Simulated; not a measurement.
Ga8CN8: geometry relaxation (part 1 of 4)

System: Ga8CN8 (slab, 17 atoms in the cell).
Method: DFT PBE, scalar-relativistic, plane waves, PAW, PAW set soft_1, spin-polarised.

The structure derives from an entry of the Crystallography Open Database. The input holds or restrains some coordinates. Forces given for the steps count only the free coordinates. Figures and captions count atoms from 1; the log counts them from 0 in places.

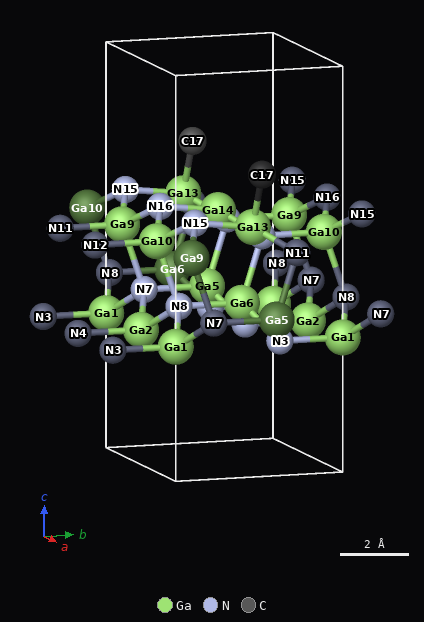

The input geometry (ball-and-stick view of the cell of the calculation, with the vacuum cut short, seen slightly off an axis; neighbours outside the cell are drawn fainter; atoms are numbered from 1 in the order of the input). An atom can appear more than once, as a periodic image.

The input:
```yaml
crystal:
  lattice:
    - [6.4373054514, 0.0, 0.0]
    - [0.0, 5.2434880734, 0.0]
    - [0.0, 0.0, 19.1910778269]
  atoms:
    - { symbol: Ga, position: [0.0, 0.0008659249, 0.2084301901] }
    - { symbol: Ga, position: [0.5, 0.0008659249, 0.2084301901] }
    - { symbol: "N", position: [0.0, 0.6241340751, 0.2084301901] }
    - { symbol: "N", position: [0.5, 0.6241340751, 0.2084301901] }
    - { symbol: Ga, position: [0.25, 0.5008659249, 0.2568456578] }
    - { symbol: Ga, position: [0.75, 0.5008659249, 0.2568456578] }
    - { symbol: "N", position: [0.25, 0.1241340751, 0.2568456578] }
    - { symbol: "N", position: [0.75, 0.1241340751, 0.2568456578] }
    - { symbol: Ga, position: [0.25, 0.9918618156, 0.3610150164] }
    - { symbol: Ga, position: [0.75, 0.9918618156, 0.3610150164] }
    - { symbol: "N", position: [0.25, 0.6214454689, 0.360282998] }
    - { symbol: "N", position: [0.75, 0.6214454689, 0.360282998] }
    - { symbol: Ga, position: [0.0, 0.4623164221, 0.3897090819] }
    - { symbol: Ga, position: [0.5, 0.4623164221, 0.3897090819] }
    - { symbol: "N", position: [0.0, 0.1155219646, 0.4007632034] }
    - { symbol: "N", position: [0.5, 0.1155219646, 0.4007632034] }
    - { symbol: C, position: [0.1666666667, 0.4488552979, 0.4810536512], spin: 2.0 }
basis:
  ecutwfc: 420
kpoints:
  mp_grid: { grid: [4, 5, 1] }
hamiltonian:
  xc: pbe
  pseudopotentials: { kind: paw, paw: { folder: soft_1 } }
scf:
  occupations: { method: gaussian, width: 0.05 }
output:
  forces: true
  eigenvalues: true
  populations: true
  write_density: true
  write_potential: true
  elf: true
  volumetric_format: npy
magnetization:
  spin_polarized: true
relax:
  adjacent_minimum: "off"
  f_tol: 0.025
  max_steps: 16
  constraints:
    - { sites: [0, 1, 2, 3, 4, 5, 6, 7, 8, 9, 10, 11, 12, 13, 14, 15] }
    - { sites: [16], fix: xy }
efield:
  axis: 3
  dipole_correction: true
  ramp_width: 0.04
```

Hardware: 4 threads of Arm Neoverse V2, 24 GiB of memory available, shared host.

Run as:
```bash
dft run input.yaml --threads 4 --pin off --max-ram 12288MiB --backend cpu --events-out ev --progress --plain --runs-dir out
```

What the program printed:
```
Engine: dft, aarch64-unknown-linux-gnu
Pseudopotentials: kind: paw
Pseudopotential: Ga, paw, valence charge 13, recommended cutoff 420 eV (normal), [file]
Pseudopotential: N, paw, valence charge 5, recommended cutoff 420 eV (normal), [file]
Pseudopotential: C, paw, valence charge 4, recommended cutoff 420 eV (normal), [file]
Functional definition: PBE
  parameter kappa = 0.804
  parameter beta = 0.06672455060314922
  exchange = pbe_x(kappa = kappa, mu = beta*pi^2/3)
  correlation = pbe_c(beta = beta)
Crystal: 17 atoms, lattice volume = 647.774 Å³
Basis set: ecut = 420 eV, 12697 PW (Γ), exchange–correlation on 90×72×270 points (8 copies of the dense FFT grid, shifted against one another)
Bands: 92, of which v1, the nominal top of the filled ones, is band 74 counted from 1 (73 counted from 0)
Symmetry: 1 space group operations
k-points: 11 of 20 (time reversal used)
Non-local potential: Ga, projectors of the file, l = 0: 2, l = 1: 2, l = 2: 3, l = 3: 1
Non-local potential: N, projectors of the file, l = 0: 2, l = 1: 2, l = 2: 1
Non-local potential: C, projectors of the file, l = 0: 2, l = 1: 2, l = 2: 1
PAW form: soft (Blöchl's): semilocal exchange-correlation on the pseudo side does not see the compensation charge
PAW one-centre angular grid: Ga, 590 points (default); XC on 64 Gauss nodes
PAW one-centre angular grid: N, 110 points (default); XC on 64 Gauss nodes
PAW one-centre angular grid: C, 110 points (default); XC on 64 Gauss nodes
Initial density: superposition of atomic densities (neutral atoms: chi_scale 0, normalization atom)
Starting moments: Σ|m| = 2 μB on 1 of 17 sites
Initial wavefunctions: pseudopotential atomic-orbital guess
Functional: x = pbe(κ = 0.804, μ = 0.2195149727645171), c = pbe(β = 0.06672455060314922)
SCF iter   1: F=—  HF=-33598.524318 eV  |F-HF|=—  |Δ(HF+E_count)|=         —  Δρ=4.73e-2 (↑4.73e-2 ↓4.52e-2)  dr2=7.19e1  dr2_m=2.03e-1  M=2.000 μB ∫|m|=2.010 μB  β_m=0.30  ethr=3.10e-3  p=0.000 e·Å  D=1.04e-6 V/Å  ΔV_dip=-0.00 eV  dr2_dipole=7.90e-3  V_vac-E_F(+/−)=7.44/7.44 eV  ⟨swp⟩=6.6  Hψ=8208  notcnv=0  defer=117
efield: sawtooth ramp at fractional position 0.8247 (placed from the atoms, in the widest stretch of the axis that holds none; the zero of the levels goes with the place), width 0.0400; the density the first Hamiltonian is built on has a dipole p = 0.000 e·Å; the dipole correction subtracts the counter field D = 1.04e-6 V/Å, which shifts the + side's vacuum level by -0.00 eV against the − side's; the planar-averaged density in the ramp window peaks in size at 5.3e-6 e/Å³
preconditioner: auto → Resta (q_TF=auto, 2.133 Å⁻¹)  ε∞=2.4  [insulator: Δε(μ)=0.218 eV  Ē_g=14.805 eV  σ=0.050 eV  W_gap=1.00  n_scr=102 (ndim 8)  ℏωp=17.7 eV  f_vac=0.609  D(μ)=0.03/eV (n_scr^D=0)  ε∞_Penn≈2.4  vacuum switching on, ρ_ref=1.6e-2 e/Å³]
spin=Collinear: Resta preconditioning applied to the charge; magnetization (m = ρ↑ − ρ↓) channel mixes plain (no charge-response kernel on spin).
SCF iter   2: F=—  HF=-33581.558479 eV  |F-HF|=—  |Δ(HF+E_count)|=    1.70e1  Δρ=1.76e-2 (↑1.76e-2 ↓1.63e-2)  dr2=7.40e0  dr2_m=5.97e-2  M=2.000 μB ∫|m|=2.276 μB  β_m=1.00  ethr=3.10e-3  p=-0.024 e·Å  D=-6.58e-3 V/Å  ΔV_dip=0.13 eV  dr2_dipole=1.65e-1  V_vac-E_F(+/−)=6.80/6.67 eV  ⟨swp⟩=3.1  Hψ=4312  notcnv=0  defer=262  κ⁻¹=1.0e0(r=1)
SCF iter   3: F=—  HF=-33580.266129 eV  |F-HF|=—  |Δ(HF+E_count)|=    1.29e0  Δρ=1.05e-2 (↑1.05e-2 ↓1.00e-2)  dr2=1.63e0  dr2_m=1.75e-2  M=2.000 μB ∫|m|=2.152 μB  β_m=0.30  ethr=3.10e-3  p=-0.236 e·Å  D=-6.59e-2 V/Å  ΔV_dip=1.27 eV  dr2_dipole=6.89e-2  V_vac-E_F(+/−)=6.24/4.97 eV  ⟨swp⟩=2.5  Hψ=3006  notcnv=0  defer=262  κ⁻¹=7.1e-2(r=2)
SCF iter   4: F=—  HF=-33580.158453 eV  |F-HF|=—  |Δ(HF+E_count)|=   1.08e-1  Δρ=7.35e-3 (↑7.35e-3 ↓7.27e-3)  dr2=6.82e-1  dr2_m=5.99e-3  M=2.000 μB ∫|m|=2.187 μB  β_m=1.00  ethr=1.10e-3  p=-0.159 e·Å  D=-4.44e-2 V/Å  ΔV_dip=0.85 eV  dr2_dipole=4.11e-3  V_vac-E_F(+/−)=5.96/5.11 eV  ⟨swp⟩=2.6  Hψ=1968  notcnv=0  defer=260  κ⁻¹=7.4e-3(r=3)
SCF iter   5: F=—  HF=-33580.136708 eV  |F-HF|=—  |Δ(HF+E_count)|=   2.17e-2  Δρ=2.48e-3 (↑2.48e-3 ↓2.00e-3)  dr2=1.03e-1  dr2_m=3.62e-3  M=2.000 μB ∫|m|=2.129 μB  β_m=0.30  ethr=4.61e-4  p=-0.189 e·Å  D=-5.28e-2 V/Å  ΔV_dip=1.01 eV  dr2_dipole=4.43e-3  V_vac-E_F(+/−)=5.68/4.66 eV  ⟨swp⟩=2.3  Hψ=3007  notcnv=0  defer=259  κ⁻¹=1.7e-3(r=4)
SCF iter   6: F=—  HF=-33580.139042 eV  |F-HF|=—  |Δ(HF+E_count)|=   2.33e-3  Δρ=9.22e-4 (↑9.22e-4 ↓8.57e-4)  dr2=1.37e-2  dr2_m=1.34e-3  M=2.000 μB ∫|m|=2.138 μB  β_m=1.00  ethr=6.98e-5  p=-0.175 e·Å  D=-4.88e-2 V/Å  ΔV_dip=0.94 eV  dr2_dipole=1.26e-3  V_vac-E_F(+/−)=5.60/4.66 eV  ⟨swp⟩=2.1  Hψ=2559  notcnv=0  defer=259  κ⁻¹=3.5e-4(r=5)
SCF iter   7: F=—  HF=-33580.143048 eV  |F-HF|=—  |Δ(HF+E_count)|=   4.01e-3  Δρ=5.10e-4 (↑5.10e-4 ↓3.93e-4)  dr2=3.16e-3  dr2_m=3.61e-4  M=2.000 μB ∫|m|=2.121 μB  β_m=0.30  ethr=9.23e-6  p=-0.188 e·Å  D=-5.24e-2 V/Å  ΔV_dip=1.01 eV  dr2_dipole=2.39e-6  V_vac-E_F(+/−)=5.61/4.60 eV  ⟨swp⟩=2.0  Hψ=3567  notcnv=0  defer=259  κ⁻¹=5.4e-5(r=6)
SCF iter   8: F=—  HF=-33580.144371 eV  |F-HF|=—  |Δ(HF+E_count)|=   1.32e-3  Δρ=2.67e-4 (↑2.67e-4 ↓2.63e-4)  dr2=7.34e-4  dr2_m=1.98e-4  M=2.000 μB ∫|m|=2.119 μB  β_m=1.20  ethr=2.13e-6  p=-0.191 e·Å  D=-5.34e-2 V/Å  ΔV_dip=1.03 eV  dr2_dipole=4.91e-6  V_vac-E_F(+/−)=5.61/4.59 eV  ⟨swp⟩=2.0  Hψ=2790  notcnv=0  defer=259
Mixer restart at iter 8: flushing history
spin-set hold released at iteration 8 (site moments contracting): the magnetisation degrees of freedom join the quasi-Newton model from the next iteration; the mixer history was flushed
SCF iter   9: F=—  HF=-33580.144998 eV  |F-HF|=—  |Δ(HF+E_count)|=   6.27e-4  Δρ=2.53e-4 (↑2.53e-4 ↓1.51e-4)  dr2=5.72e-4  dr2_m=8.36e-5  M=2.000 μB ∫|m|=2.109 μB  β_m=1.20  ethr=4.96e-7  p=-0.192 e·Å  D=-5.37e-2 V/Å  ΔV_dip=1.03 eV  dr2_dipole=1.68e-5  V_vac-E_F(+/−)=5.61/4.58 eV  ⟨swp⟩=2.0  Hψ=3212  notcnv=0  defer=259  κ⁻¹=1.0e0(r=1)
density mixer auto → broyden: gapped, with many states about μ (density of states about μ 0.41 of a free-electron gas's, 102 screened modes)
SCF iter  10: F=—  HF=-33580.145220 eV  |F-HF|=—  |Δ(HF+E_count)|=   2.22e-4  Δρ=2.05e-4 (↑2.05e-4 ↓1.31e-4)  dr2=3.77e-4  dr2_m=3.75e-5  M=2.000 μB ∫|m|=2.105 μB  β_m=1.20  ethr=3.87e-7  p=-0.191 e·Å  D=-5.34e-2 V/Å  ΔV_dip=1.03 eV  dr2_dipole=1.11e-6  V_vac-E_F(+/−)=5.60/4.58 eV  ⟨swp⟩=2.0  Hψ=2327  notcnv=0  defer=259  κ⁻¹=1.6e-1(r=2)
SCF iter  11: F=—  HF=-33580.145458 eV  |F-HF|=—  |Δ(HF+E_count)|=   2.38e-4  Δρ=1.54e-4 (↑1.54e-4 ↓1.11e-4)  dr2=2.47e-4  dr2_m=5.76e-6  M=2.000 μB ∫|m|=2.100 μB  β_m=1.20  ethr=2.55e-7  p=-0.192 e·Å  D=-5.36e-2 V/Å  ΔV_dip=1.03 eV  dr2_dipole=4.36e-10  V_vac-E_F(+/−)=5.60/4.57 eV  ⟨swp⟩=2.0  Hψ=2823  notcnv=0  defer=259  κ⁻¹=5.4e-2(r=3)
SCF iter  12: F=—  HF=-33580.145572 eV  |F-HF|=—  |Δ(HF+E_count)|=   1.14e-4  Δρ=8.12e-5 (↑6.21e-5 ↓8.12e-5)  dr2=7.17e-5  dr2_m=8.90e-7  M=2.000 μB ∫|m|=2.098 μB  β_m=1.20  ethr=1.67e-7  p=-0.192 e·Å  D=-5.37e-2 V/Å  ΔV_dip=1.03 eV  dr2_dipole=2.43e-8  V_vac-E_F(+/−)=5.60/4.57 eV  ⟨swp⟩=2.0  Hψ=2423  notcnv=0  defer=259  κ⁻¹=3.2e-2(r=4)
SCF iter  13: F=—  HF=-33580.145631 eV  |F-HF|=—  |Δ(HF+E_count)|=   5.91e-5  Δρ=8.26e-5 (↑8.26e-5 ↓2.24e-5)  dr2=2.84e-5  dr2_m=1.40e-5  M=2.000 μB ∫|m|=2.098 μB  β_m=1.20  ethr=4.84e-8  p=-0.193 e·Å  D=-5.38e-2 V/Å  ΔV_dip=1.03 eV  dr2_dipole=1.36e-6  V_vac-E_F(+/−)=5.60/4.56 eV  ⟨swp⟩=2.0  Hψ=2781  notcnv=0  defer=259  κ⁻¹=1.2e-2(r=5)
SCF iter  14: F=—  HF=-33580.145647 eV  |F-HF|=—  |Δ(HF+E_count)|=   1.55e-5  Δρ=7.15e-5 (↑7.15e-5 ↓1.58e-5)  dr2=2.25e-5  dr2_m=7.80e-6  M=2.000 μB ∫|m|=2.098 μB  β_m=1.20  ethr=1.06e-8  p=-0.192 e·Å  D=-5.37e-2 V/Å  ΔV_dip=1.03 eV  dr2_dipole=7.15e-8  V_vac-E_F(+/−)=5.60/4.57 eV  ⟨swp⟩=25.5  Hψ=22043  notcnv=0  κ⁻¹=9.5e-4(r=6)
SCF iter  15: F=—  HF=-33580.145655 eV  |F-HF|=—  |Δ(HF+E_count)|=   8.19e-6  Δρ=4.29e-5 (↑4.29e-5 ↓1.45e-5)  dr2=9.81e-6  dr2_m=2.65e-6  M=2.000 μB ∫|m|=2.098 μB  β_m=1.20  ethr=1.06e-8  p=-0.192 e·Å  D=-5.37e-2 V/Å  ΔV_dip=1.03 eV  dr2_dipole=7.94e-8  V_vac-E_F(+/−)=5.60/4.57 eV  ⟨swp⟩=10.9  Hψ=17252  notcnv=0  κ⁻¹=5.1e-4(r=7)
SCF iter  16: F=-33580.145663 eV  HF=-33580.145662 eV  |F-HF|=3.98e-7  |Δ(HF+E_count)|=   7.25e-6  Δρ=8.67e-6 (↑8.67e-6 ↓5.79e-6)  dr2=7.01e-7  dr2_m=1.18e-7  M=2.000 μB ∫|m|=2.098 μB  ethr=6.63e-9  p=-0.192 e·Å  D=-5.37e-2 V/Å  ΔV_dip=1.03 eV  dr2_dipole=5.12e-10  V_vac-E_F(+/−)=5.60/4.57 eV  ⟨swp⟩=14.1  Hψ=18959  notcnv=0
SCF 1 converged in 16 iterations: F = -33580.145663 eV  dr2 = 7.01e-7
  greatest PAW one-centre occupation: 0.996 electrons in one spin orbital (limit 2), on the Ga atom at site 12 (counted from 0), in its partial waves of l = 2
relax step   1: F+E_penalty+E_count = -33580.14566256 eV  Δ(F+E_penalty+E_count) = +0.000e0 eV  max|allowed force component| = 7.033e-1 eV/Å  Δτ_max = 0.0000 Å  (16 SCF iters, dr2 threshold 1.56e-5 eV, accepted)
Initial density: handed on by an earlier stage of this run
Starting moments: Σ|m| = 2 μB on 1 of 17 sites; this step starts from the density that it was given
Initial wavefunctions: those handed on with the density
iter 1 solved again at ethr=1.20e-5 eV; its pass at ethr=3.10e-3 eV (dr2=1.77e-2 eV) is discarded
SCF iter   1: F=—  HF=-33580.171746 eV  |F-HF|=—  |Δ(HF+E_count)|=         —  Δρ=1.49e-3 (↑1.49e-3 ↓5.79e-4)  dr2=1.75e-2  dr2_m=3.31e-3  M=2.000 μB ∫|m|=2.102 μB  β_m=1.20  ethr=1.20e-5  p=-0.192 e·Å  D=-5.37e-2 V/Å  ΔV_dip=1.03 eV  dr2_dipole=1.77e-3  V_vac-E_F(+/−)=5.61/4.58 eV  ⟨swp⟩=2.0  Hψ=4960  notcnv=0  defer=258
efield: sawtooth ramp at fractional position 0.8247 (handed on by an earlier solve), width 0.0400; the density the first Hamiltonian is built on has a dipole p = -0.192 e·Å; the dipole correction subtracts the counter field D = -5.37e-2 V/Å, which shifts the + side's vacuum level by +1.03 eV against the − side's; the planar-averaged density in the ramp window peaks in size at 5.4e-6 e/Å³
preconditioner: auto → Resta (q_TF=auto, 2.133 Å⁻¹)  ε∞=2.4  [insulator: Δε(μ)=0.291 eV  Ē_g=14.762 eV  σ=0.050 eV  W_gap=1.00  n_scr=102 (ndim 8)  ℏωp=17.7 eV  f_vac=0.628  D(μ)=0.00/eV (n_scr^D=0)  ε∞_Penn≈2.4  vacuum switching on, ρ_ref=1.6e-2 e/Å³]
spin=Collinear: Resta preconditioning applied to the charge; magnetization (m = ρ↑ − ρ↓) channel mixes plain (no charge-response kernel on spin).
SCF iter   2: F=—  HF=-33580.175908 eV  |F-HF|=—  |Δ(HF+E_count)|=   4.16e-3  Δρ=1.02e-3 (↑1.02e-3 ↓5.52e-4)  dr2=8.81e-3  dr2_m=8.23e-4  M=2.000 μB ∫|m|=2.115 μB  β_m=1.20  ethr=1.18e-5  p=-0.176 e·Å  D=-4.90e-2 V/Å  ΔV_dip=0.94 eV  dr2_dipole=8.87e-4  V_vac-E_F(+/−)=5.60/4.66 eV  ⟨swp⟩=2.0  Hψ=2418  notcnv=0  defer=258  κ⁻¹=1.0e0(r=1)
density mixer auto → broyden: gapped, with many states about μ (density of states about μ 0.43 of a free-electron gas's, 102 screened modes)
SCF iter   3: F=—  HF=-33580.176180 eV  |F-HF|=—  |Δ(HF+E_count)|=   2.71e-4  Δρ=9.62e-4 (↑9.62e-4 ↓5.02e-4)  dr2=6.07e-3  dr2_m=5.31e-4  M=2.000 μB ∫|m|=2.117 μB  β_m=1.20  ethr=5.95e-6  p=-0.183 e·Å  D=-5.12e-2 V/Å  ΔV_dip=0.98 eV  dr2_dipole=3.05e-6  V_vac-E_F(+/−)=5.62/4.64 eV  ⟨swp⟩=2.0  Hψ=2324  notcnv=0  defer=258  κ⁻¹=3.0e-2(r=2)
SCF iter   4: F=—  HF=-33580.176262 eV  |F-HF|=—  |Δ(HF+E_count)|=   8.29e-5  Δρ=9.10e-4 (↑9.10e-4 ↓4.93e-4)  dr2=5.77e-3  dr2_m=3.83e-4  M=2.000 μB ∫|m|=2.119 μB  β_m=1.20  ethr=4.10e-6  p=-0.183 e·Å  D=-5.11e-2 V/Å  ΔV_dip=0.98 eV  dr2_dipole=1.23e-7  V_vac-E_F(+/−)=5.62/4.64 eV  ⟨swp⟩=1.5  Hψ=1809  notcnv=0  defer=258  κ⁻¹=1.7e-3(r=3)
SCF iter   5: F=—  HF=-33580.175580 eV  |F-HF|=—  |Δ(HF+E_count)|=   6.83e-4  Δρ=5.26e-4 (↑5.26e-4 ↓4.27e-4)  dr2=2.79e-3  dr2_m=2.54e-5  M=2.000 μB ∫|m|=2.124 μB  β_m=1.20  ethr=3.90e-6  p=-0.183 e·Å  D=-5.11e-2 V/Å  ΔV_dip=0.98 eV  dr2_dipole=1.78e-6  V_vac-E_F(+/−)=5.63/4.65 eV  ⟨swp⟩=2.0  Hψ=2428  notcnv=0  defer=258  κ⁻¹=1.0e-3(r=4)
SCF iter   6: F=—  HF=-33580.175639 eV  |F-HF|=—  |Δ(HF+E_count)|=   5.90e-5  Δρ=3.44e-4 (↑3.44e-4 ↓1.03e-4)  dr2=4.18e-4  dr2_m=2.35e-4  M=2.000 μB ∫|m|=2.125 μB  β_m=1.20  ethr=1.89e-6  p=-0.182 e·Å  D=-5.09e-2 V/Å  ΔV_dip=0.98 eV  dr2_dipole=4.75e-5  V_vac-E_F(+/−)=5.63/4.65 eV  ⟨swp⟩=2.0  Hψ=2239  notcnv=0  defer=259  κ⁻¹=3.8e-4(r=5)
SCF iter   7: F=—  HF=-33580.176025 eV  |F-HF|=—  |Δ(HF+E_count)|=   3.86e-4  Δρ=2.66e-4 (↑2.66e-4 ↓8.20e-5)  dr2=2.60e-4  dr2_m=1.10e-4  M=2.000 μB ∫|m|=2.123 μB  β_m=1.20  ethr=2.83e-7  p=-0.184 e·Å  D=-5.14e-2 V/Å  ΔV_dip=0.99 eV  dr2_dipole=3.40e-6  V_vac-E_F(+/−)=5.63/4.65 eV  ⟨swp⟩=2.5  Hψ=2824  notcnv=0  defer=259  κ⁻¹=3.4e-4(r=6)
SCF iter   8: F=—  HF=-33580.176210 eV  |F-HF|=—  |Δ(HF+E_count)|=   1.85e-4  Δρ=1.09e-4 (↑1.09e-4 ↓5.49e-5)  dr2=5.72e-5  dr2_m=1.45e-5  M=2.000 μB ∫|m|=2.122 μB  β_m=1.20  ethr=1.76e-7  p=-0.185 e·Å  D=-5.17e-2 V/Å  ΔV_dip=0.99 eV  dr2_dipole=1.39e-6  V_vac-E_F(+/−)=5.63/4.64 eV  ⟨swp⟩=2.5  Hψ=2922  notcnv=0  defer=259  κ⁻¹=3.3e-4(r=7)
SCF iter   9: F=-33580.176244 eV  HF=-33580.176243 eV  |F-HF|=7.08e-7  |Δ(HF+E_count)|=   3.35e-5  Δρ=1.59e-5 (↑1.59e-5 ↓1.51e-5)  dr2=3.23e-6  dr2_m=1.87e-7  M=2.000 μB ∫|m|=2.121 μB  ethr=2.09e-8  p=-0.186 e·Å  D=-5.19e-2 V/Å  ΔV_dip=1.00 eV  dr2_dipole=2.20e-10  V_vac-E_F(+/−)=5.64/4.64 eV  ⟨swp⟩=21.9  Hψ=22464  notcnv=0
SCF 2 converged in 9 iterations: F = -33580.176244 eV  dr2 = 3.23e-6
  greatest PAW one-centre occupation: 0.996 electrons in one spin orbital (limit 2), on the Ga atom at site 5 (counted from 0), in its partial waves of l = 2
relax step   2: F+E_penalty+E_count = -33580.17624373 eV  Δ(F+E_penalty+E_count) = -3.058e-2 eV  max|allowed force component| = 4.630e-1 eV/Å  Δτ_max = 0.0527 Å  (9 SCF iters, dr2 threshold 3.09e-5 eV, accepted)
```

Run time: the PBE relaxation behind this (17 atoms in its input) took 3.4 min on 4 threads of Arm Neoverse V2. The machine was shared with other jobs. The program was a development build.
